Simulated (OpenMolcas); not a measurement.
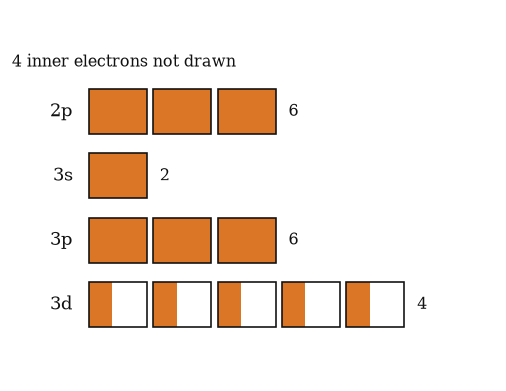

The outer shells of the leading configuration of the lowest level: a box for each of the 2l + 1 orbitals, shaded by the share of the shell that is filled, with the electron count at the right.

Multiconfigurational calculation: Fe⁴⁺ (part 1 of 2)

- system: Fe⁴⁺, among 8 point charges of −1 e at 1.89 Å, cube (Oh), whose field is part of the energies.
- method: state-averaged CASSCF, active space 4 electrons in the shell 3d, basis ANO-RCC-VTZP, DKH2 scalar Hamiltonian, spin-orbit coupling by RASSI with atomic mean-field integrals (OpenMolcas)

### Summary

- outcome: converged
- energy of the lowest spin-free term: −1276.46248 hartree
- energy of the lowest spin-orbit level: −1276.46515 hartree
- largest spread among components of a term: 0.0 cm⁻¹
- hardware: 1 thread of AMD EPYC (Zen 5), 16 GiB of memory available, shared host
- wall time: 15 s

### Notes

Without dynamic correlation the splittings between terms come out too large, often by 20 to 50 %. To bear in mind: point charges lack covalency, field too small at true ligand charges; small active space favours high spin, ground spin may be wrong.

### Input file
```
&GATEWAY
Coord
1

Fe 0.0 0.0 0.0
Basis=ANO-RCC-VTZP
Group=XYZ
NoMove
AngMom=0.0 0.0 0.0
AMFI
XField
4 Angstrom 0
1.091192 1.091192 1.091192 -1.000000
1.091192 1.091192 -1.091192 -1.000000
1.091192 -1.091192 1.091192 -1.000000
1.091192 -1.091192 -1.091192 -1.000000
&SEWARD
&RASSCF
FileOrb=start.orb
Symmetry=1
Spin=5
nActEl=4 0 0
Inactive=3 6
Ras2=5 0
CIRoot=5 5 1
SDav=5
CIMx=300
Iter=120 100
PrWF=0.3
OrbListing=Nothing
MaxOrb=0
>>> COPY $Project.JobIph JOB001
&RASSCF
FileOrb=start.orb
Symmetry=1
Spin=3
nActEl=4 0 0
Inactive=3 6
Ras2=5 0
CIRoot=45 45 1
SDav=45
CIMx=300
Iter=120 100
PrWF=0.3
OrbListing=Nothing
MaxOrb=0
>>> COPY $Project.JobIph JOB002
&RASSCF
FileOrb=start.orb
Symmetry=1
Spin=1
nActEl=4 0 0
Inactive=3 6
Ras2=5 0
CIRoot=50 50 1
SDav=50
CIMx=300
Iter=120 100
PrWF=0.3
OrbListing=Nothing
MaxOrb=0
>>> COPY $Project.JobIph JOB003
&RASSI
NrOfJobIphs=3 5 45 50
1 2 3 4 5
1 2 3 4 5 6 7 8 9 10 11 12 13 14 15 16 17 18 19 20 21 22 23 24 25 26 27
28 29 30 31 32 33 34 35 36 37 38 39 40 41 42 43 44 45
1 2 3 4 5 6 7 8 9 10 11 12 13 14 15 16 17 18 19 20 21 22 23 24 25 26 27
28 29 30 31 32 33 34 35 36 37 38 39 40 41 42 43 44 45 46 47 48 49 50
IphNames
JOB001
JOB002
JOB003
EJob
SpinOrbit
DIPRint=1.0
SOCoupling=1000.0
Subsets=2
Property=9
'ANGMOM' 1 'ANGMOM' 2 'ANGMOM' 3 'MLTPL  1' 1 'MLTPL  1' 2 'MLTPL  1' 3
'AMFI' 1 'AMFI' 2 'AMFI' 3
SOProperty=3
'ANGMOM' 1 'ANGMOM' 2 'ANGMOM' 3
```

The file start.orb holds starting orbitals from an earlier step. A driver script formed the levels outside the program, from RASSI's spin-orbit matrix and the active-space energies, averaged over the components of each term or state.

Command:
```bash
OMP_NUM_THREADS=1 MOLCAS_MEM=1689 MOLCAS_PROJECT=a pymolcas a.inp > a.log  # once for each step of the input, in one work folder
```

### The program's output (extracts)
```
--- SEWARD ---
Basis set label: FE.ANO-RCC...6S5P3D2F1G.

      Electronic valence basis set:
      ------------------
      Associated Effective Charge  26.000000 au
      Associated Actual Charge     26.000000 au
      Nuclear Model: Point charge

      Shell  nPrim  nBasis  Cartesian Spherical Contaminant
         s      21       6        X
         p      15       5        X
         d      10       3                 X
         f       6       2                 X
         g       4       1                 X
                  Relativistic Douglas-Kroll-Hess integrals:
                    - DKH order of Hamiltonian: 2
                    - DKH order of Properties : 0
                  Atomic mean-field integrals
--- RASSCF ---
Wave function specifications:
      -----------------------------

      Number of closed shell electrons          18
      Number of electrons in active shells       4
      Max number of holes in RAS1 space          0
      Max nr of electrons in RAS3 space          0
      Number of inactive orbitals                9
      Number of active orbitals                  5
      Number of secondary orbitals              45
      Spin quantum number                      2.0
      State symmetry                             1
Orbital specifications:
      -----------------------

      Symmetry species                           1   2
                                                ag  au
      Frozen orbitals                            0   0
      Inactive orbitals                          3   6
      Active orbitals                            5   0
      RAS1 orbitals                              0   0
      RAS2 orbitals                              5   0
      RAS3 orbitals                              0   0
      Secondary orbitals                        22  23
      Deleted orbitals                           0   0
      Number of basis functions                 30  29
      Number of CSFs                             5
      Number of root(s) required                 5
      Iter CI   SX   CI       RASSCF       Energy    max ROT     max BLB   max BLB  Level Ln srch  Step   QN
          iter iter root      energy       change     param      element    value   shift minimum  type update
 Nr of preliminary CI iterations:   1
      Total energies have been shifted. Add                -1000.00 au
        1   1    9    0  -275.87227147    0.00E+00   2.27E-01*   4  10 2 -6.49E-01*  0.00   0.00    SX    NO
        2   1   10    0  -276.42643627   -5.54E-01* -4.02E-02    5  11 2  2.65E-01*  0.15   0.00    SX    NO
        3   1    9    0  -276.45580741   -2.94E-02*  1.66E-02    6  12 2 -6.34E-02*  0.02   0.00    SX    NO
        4   1    8    0  -276.45926952   -3.46E-03*  7.13E-03    4  10 2  3.55E-02*  0.08   0.00    SX    NO
        5   1    8    0  -276.45998457   -7.15E-04* -2.49E-03    6  12 2 -1.50E-02*  0.05   0.69    QN   YES
        6   1    6    0  -276.46015920   -1.75E-04*  9.75E-05    6  19 1 -1.34E-04*  0.06   1.01    QN   YES
        7   1    5    0  -276.46015924   -4.04E-08* -2.29E-05    8  21 1  2.55E-05   0.06   0.81    QN   YES
        8   1    4    0  -276.46015924   -3.22E-09  -3.87E-07    6  12 2  3.61E-06   0.06   1.00    QN   YES
      Convergence after  8 iterations
        9   1    4    0  -276.46015924   -6.37E-12  -3.87E-07    5  11 2  3.31E-07   0.06   1.00    QN   YES
      Natural orbitals and occupation numbers for root  1
      sym 1:   1.000000   1.000000   1.000000  -0.000000   1.000000
      Natural orbitals and occupation numbers for root  2
      sym 1:   1.000000  -0.000000   1.000000   1.000000   1.000000
      Natural orbitals and occupation numbers for root  3
      sym 1:   0.000000   1.000000   1.000000   1.000000   1.000000
::    RASSCF root number  1 Total energy:  -1276.46247533
::    RASSCF root number  2 Total energy:  -1276.46247533
::    RASSCF root number  3 Total energy:  -1276.46247533
::    RASSCF root number  4 Total energy:  -1276.45668512
::    RASSCF root number  5 Total energy:  -1276.45668512
--- RASSCF ---
Wave function specifications:
      -----------------------------

      Number of closed shell electrons          18
      Number of electrons in active shells       4
      Max number of holes in RAS1 space          0
      Max nr of electrons in RAS3 space          0
      Number of inactive orbitals                9
      Number of active orbitals                  5
      Number of secondary orbitals              45
      Spin quantum number                      1.0
      State symmetry                             1
Orbital specifications:
      -----------------------

      Symmetry species                           1   2
                                                ag  au
      Frozen orbitals                            0   0
      Inactive orbitals                          3   6
      Active orbitals                            5   0
      RAS1 orbitals                              0   0
      RAS2 orbitals                              5   0
      RAS3 orbitals                              0   0
      Secondary orbitals                        22  23
      Deleted orbitals                           0   0
      Number of basis functions                 30  29
      Number of CSFs                            45
      Number of root(s) required                45
      Iter CI   SX   CI       RASSCF       Energy    max ROT     max BLB   max BLB  Level Ln srch  Step   QN
          iter iter root      energy       change     param      element    value   shift minimum  type update
 Nr of preliminary CI iterations:   1
      Total energies have been shifted. Add                -1000.00 au
        1   1    7    0  -276.27324995    0.00E+00  -1.22E-02    8  16 1 -1.72E-02*  0.06   0.00    SX    NO
        2   1    8    0  -276.27421844   -9.68E-04* -3.50E-03    6  10 2 -1.62E-02*  0.04   0.00    SX    NO
        3   1    7    0  -276.27432455   -1.06E-04*  1.81E-03    6  10 2  5.30E-03*  0.05   0.00    SX    NO
        4   1    7    0  -276.27434596   -2.14E-05*  7.84E-04    6  10 2 -2.81E-03*  0.04   0.00    SX    NO
        5   1    7    0  -276.27435056   -4.60E-06*  2.49E-04    6  10 2  1.27E-03*  0.05   0.68    QN   YES
        6   1    4    0  -276.27435185   -1.29E-06* -2.12E-06    6  10 2 -2.96E-06   0.05   1.00    QN   YES
        7   1    3    0  -276.27435185   -2.98E-11   3.23E-07    6  10 2 -6.34E-07   0.05   1.01    QN   YES
      Convergence after  7 iterations
        8   1    3    0  -276.27435185   -1.36E-12   3.23E-07    1  10 2  5.58E-08   0.05   1.01    QN   YES
      Natural orbitals and occupation numbers for root  1
      sym 1:   1.007005   0.446356   0.462569   0.671556   1.412514
      Natural orbitals and occupation numbers for root  2
      sym 1:   0.446390   1.412390   0.671487   0.462595   1.007138
      Natural orbitals and occupation numbers for root  3
      sym 1:   0.448489   1.440309   0.685276   0.448849   0.977076
::    RASSCF root number  1 Total energy:  -1276.34285918
::    RASSCF root number  2 Total energy:  -1276.34285918
::    RASSCF root number  3 Total energy:  -1276.34285918
::    RASSCF root number  4 Total energy:  -1276.34080225
::    RASSCF root number  5 Total energy:  -1276.34080225
::    RASSCF root number  6 Total energy:  -1276.34080225
::    RASSCF root number  7 Total energy:  -1276.33711717
::    RASSCF root number  8 Total energy:  -1276.33711717
::    RASSCF root number  9 Total energy:  -1276.33711717
::    RASSCF root number 10 Total energy:  -1276.33644125
::    RASSCF root number 11 Total energy:  -1276.33644125
::    RASSCF root number 12 Total energy:  -1276.32575150
::    RASSCF root number 13 Total energy:  -1276.32575150
::    RASSCF root number 14 Total energy:  -1276.32575150
::    RASSCF root number 15 Total energy:  -1276.32042312
::    RASSCF root number 16 Total energy:  -1276.32042312
::    RASSCF root number 17 Total energy:  -1276.32042312
::    RASSCF root number 18 Total energy:  -1276.31940460
::    RASSCF root number 19 Total energy:  -1276.31940460
::    RASSCF root number 20 Total energy:  -1276.31940460
::    RASSCF root number 21 Total energy:  -1276.31825966
::    RASSCF root number 22 Total energy:  -1276.31001011
::    RASSCF root number 23 Total energy:  -1276.31001011
::    RASSCF root number 24 Total energy:  -1276.31001011
::    RASSCF root number 25 Total energy:  -1276.30647034
::    RASSCF root number 26 Total energy:  -1276.30647034
::    RASSCF root number 27 Total energy:  -1276.30423117
::    RASSCF root number 28 Total energy:  -1276.30423117
::    RASSCF root number 29 Total energy:  -1276.30423117
::    RASSCF root number 30 Total energy:  -1276.30345949
--- RASSCF ---
Wave function specifications:
      -----------------------------

      Number of closed shell electrons          18
      Number of electrons in active shells       4
      Max number of holes in RAS1 space          0
      Max nr of electrons in RAS3 space          0
      Number of inactive orbitals                9
      Number of active orbitals                  5
      Number of secondary orbitals              45
      Spin quantum number                      0.0
      State symmetry                             1
Orbital specifications:
      -----------------------

      Symmetry species                           1   2
                                                ag  au
      Frozen orbitals                            0   0
      Inactive orbitals                          3   6
      Active orbitals                            5   0
      RAS1 orbitals                              0   0
      RAS2 orbitals                              5   0
      RAS3 orbitals                              0   0
      Secondary orbitals                        22  23
      Deleted orbitals                           0   0
      Number of basis functions                 30  29
      Number of CSFs                            50
      Number of root(s) required                50
      Iter CI   SX   CI       RASSCF       Energy    max ROT     max BLB   max BLB  Level Ln srch  Step   QN
          iter iter root      energy       change     param      element    value   shift minimum  type update
 Nr of preliminary CI iterations:   1
      Total energies have been shifted. Add                -1000.00 au
        1   1    6    0  -276.18199729    0.00E+00  -5.18E-03    7  15 1 -7.83E-03*  0.05   0.00    SX    NO
        2   1    8    0  -276.18223606   -2.39E-04* -1.37E-03    6  10 2 -8.13E-03*  0.03   0.00    SX    NO
        3   1    7    0  -276.18226321   -2.72E-05* -7.16E-04    6  10 2  2.76E-03*  0.04   0.00    SX    NO
        4   1    7    0  -276.18226886   -5.66E-06* -3.15E-04    6  10 2 -1.47E-03*  0.04   0.00    SX    NO
        5   1    7    0  -276.18227013   -1.26E-06*  1.02E-04    6  10 2  6.78E-04*  0.04   0.68    QN   YES
        6   1    4    0  -276.18227049   -3.69E-07* -6.59E-07    6  10 2 -1.66E-06   0.04   1.00    QN   YES
        7   1    2    0  -276.18227049   -4.55E-12   8.25E-08    6  10 2 -2.96E-07   0.04   1.07    QN   YES
      Convergence after  7 iterations
        8   1    2    0  -276.18227049   -1.59E-12   8.25E-08    6  13 2 -5.85E-08   0.04   1.07    QN   YES
      Natural orbitals and occupation numbers for root  1
      sym 1:   0.218593   0.218593   1.672111   0.218593   1.672111
      Natural orbitals and occupation numbers for root  2
      sym 1:   1.675151   1.002457   0.180431   0.167081   0.974880
      Natural orbitals and occupation numbers for root  3
      sym 1:   1.622148   1.056466   0.921214   0.243357   0.156816
::    RASSCF root number  1 Total energy:  -1276.28655291
::    RASSCF root number  2 Total energy:  -1276.28364838
::    RASSCF root number  3 Total energy:  -1276.28364838
::    RASSCF root number  4 Total energy:  -1276.28364838
::    RASSCF root number  5 Total energy:  -1276.28084167
::    RASSCF root number  6 Total energy:  -1276.28084167
::    RASSCF root number  7 Total energy:  -1276.28084167
::    RASSCF root number  8 Total energy:  -1276.27593529
::    RASSCF root number  9 Total energy:  -1276.27552581
::    RASSCF root number 10 Total energy:  -1276.27552581
::    RASSCF root number 11 Total energy:  -1276.27502748
::    RASSCF root number 12 Total energy:  -1276.27502748
::    RASSCF root number 13 Total energy:  -1276.27502748
::    RASSCF root number 14 Total energy:  -1276.27120246
::    RASSCF root number 15 Total energy:  -1276.26939532
::    RASSCF root number 16 Total energy:  -1276.26939532
::    RASSCF root number 17 Total energy:  -1276.26939532
::    RASSCF root number 18 Total energy:  -1276.26783051
::    RASSCF root number 19 Total energy:  -1276.26783051
::    RASSCF root number 20 Total energy:  -1276.26288817
::    RASSCF root number 21 Total energy:  -1276.26288817
::    RASSCF root number 22 Total energy:  -1276.26288817
::    RASSCF root number 23 Total energy:  -1276.23599042
::    RASSCF root number 24 Total energy:  -1276.22411274
::    RASSCF root number 25 Total energy:  -1276.22411274
::    RASSCF root number 26 Total energy:  -1276.22411274
::    RASSCF root number 27 Total energy:  -1276.21692674
::    RASSCF root number 28 Total energy:  -1276.21692674
::    RASSCF root number 29 Total energy:  -1276.18491178
::    RASSCF root number 30 Total energy:  -1276.18390258
```

(Continued in part 2.)
